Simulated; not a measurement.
# Al₂Pt: X-ray emission and the states behind it

Al₂Pt in the cubic space group Fm3̄m, with a = 5.910 Å. Computed with RPBE (a plane-wave cutoff of 420 eV and 12 × 12 × 12 k-points); the density of states was taken on 18 × 18 × 18 k-points. Each emission line was made from the density of states around the emitting atom, broadened by 0.3 eV (Gaussian, full width), by the core hole's lifetime and by 0.08 eV more for each eV of depth, for the lifetime of the hole that is left in the band, without transition matrix elements; energies count from the Fermi level, not from the core level.

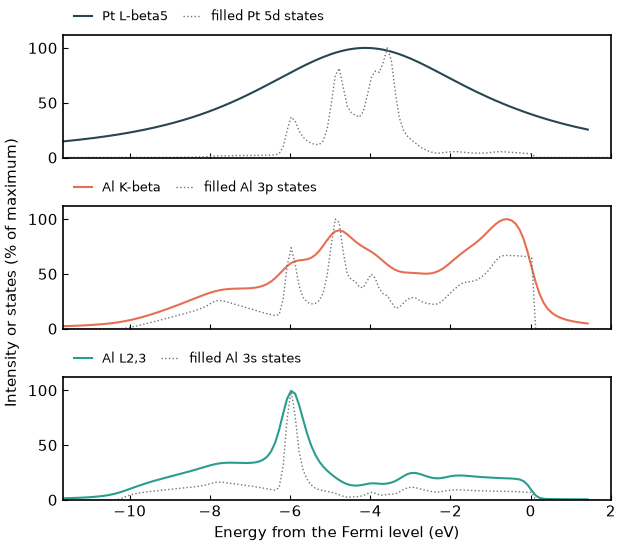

Maxima of at least 15 % of a line's height: Pt L-beta5 at −4.1 eV; Al K-beta at −4.8 eV (90 %) and −0.6 eV (100 %); Al L2,3 at −6.0 eV (100 %), −4.0 eV (15 %), −3.0 eV (25 %) and −1.8 eV (22 %). Each line shows only some of the states around its own atom: Pt L-beta5 the d states of Pt; Al K-beta the p states of Al; Al L2,3 the s and d states of Al (this run's projection holds Al 3s alone).

Spin–orbit coupling is left out; with Pt it would split and shift some states.

Cost of the run (SCF, bands and DOS, RPBE, Al2Pt, 3 atoms, k-mesh 12×12×12, cutoff 420 eV, dense mesh 18×18×18): 15 s of wall time on 2 threads of AMD EPYC 7R43 (Zen 3), shared host.
